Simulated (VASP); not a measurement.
## Mg3Sb2: electronic free energy of the static lattice less the lowest against volume, fitted and tested on a withheld row

The database entry behind the starting cell differs from later determinations by our own check (about 0.5 % long), so it need not match the best structure at ambient conditions.

System: Mg3Sb2, 3 Mg and 2 Sb in the cell, space group P-3m1. From the study “A VASP study of Mg3Sb2 (PBE): structure first, properties next”.

Method: PBE; plane waves and PAW (Mg, Sb) (VASP 6.6.1). Settings shared by all rows: PAW datasets (Mg, Sb), PAW release PBE 64, 6×6×3 k-mesh, ENCUT 400 eV, ISMEAR 1, SIGMA 0.2 eV. Spin-orbit coupling is left out, and with elements this heavy it would split and shift bands near the edges, and it can change the kind of a small gap. No search among competing phases was made, and a listed structure need not be the one stable at ambient conditions. All values are for a static lattice at zero temperature.

Each row is one run; the cell is scaled evenly and the fractional positions agree within 0.0002.

Computed values, one withheld:

```
volume (Å³/atom)  electronic free energy of the static lattice less the lowest (meV/atom)
          25.015                                                                    14.97
          25.547                                                                        ?
          26.079                                                                     1.60
          26.611                                                                     0.00
          27.144                                                                     1.35
          27.676                                                                     5.37
          28.208                                                                    11.80
```

Q: Fit the rows given and predict the electronic free energy of the static lattice less the lowest at volume = 25.547 Å³/atom.

**Law.** Energy against volume follows the Birch–Murnaghan form, which is a polynomial in the Eulerian strain: third order, a cubic in t = (V/26.611)^(−2/3) − 1. In symbols, E = c0 + c1 t + c2 t² + c3 t³, with electronic free energy of the static lattice less the lowest in meV/atom.

**Fit.** Least squares on 6 rows gives c0 = -0.0023855, c1 = 5.8341, c2 = 8294.52 and c3 = 390.937.

```
volume (Å³/atom)          t  computed     fit  computed − fit
          25.015   0.042095     14.97  14.970           0.000
          26.079   0.013554      1.60   1.601          -0.001
          26.611          0      0.00  -0.002           0.002
          27.144  -0.013134      1.35   1.351          -0.001
          27.676  -0.025821      5.37   5.371          -0.001
          28.208  -0.038109     11.80  11.800           0.000
```

The slope vanishes at t = -3.52e-4, so the minimum lies at V = 26.611 × (1 + t)^(−3/2) = 26.63 Å³/atom. There B = V d²E/dV² = (4/9)(1 + t)² (d²E/dt²) / V = 44.3 GPa.

Shape and fractional positions are held, so this modulus can lie above that of a cell free to relax.

**Prediction.** At volume = 25.547 Å³/atom, t = 0.027577, so the law predicts 6.474 meV/atom. The computed value is 6.48 meV/atom, within one unit of its last digit of the prediction. The row lies between fitted rows, so this is an interpolation. The miss is of the size of the rounding of the printed values.

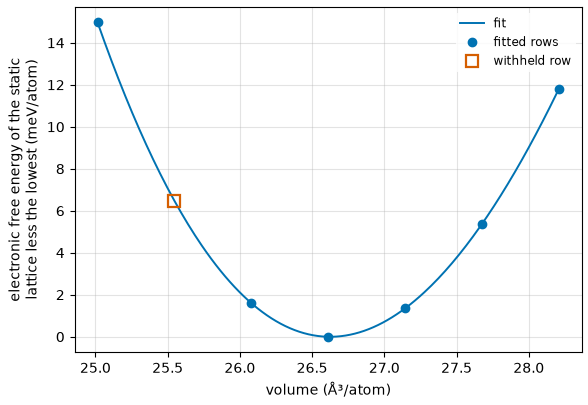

The rows, the fitted law and the withheld row.

Wall times in the study that this comes from, which may hold more runs than are used here (VASP, SCF, PBE, Mg3Sb2, 5 atoms, k-mesh 6×6×3, cutoff 400 eV): 7 runs, 7.2 to 8.2 s each, on 4 MPI ranks of Intel Xeon Platinum 8488C (Sapphire Rapids), shared host.

[Lines on the potential files, build, host, timing and source positions are cut from VASP's logs without a mark.]

[Logs are printed without paths, hosts, clocks, repeated set-up lines and the standing remarks that a program may print on its own settings, such as how far it seeks lower states.]

[Hosts, paths, dates, database ids (printed as entryN), source tags and the programs' standing remarks are cut or masked in the printed files.]

[A measured line is paired with the nearest computed mode of its activity, which favours agreement.]

[In band tables of VASP the shares of atoms and orbitals are scaled to a sum of 1 inside the atoms' spheres.]
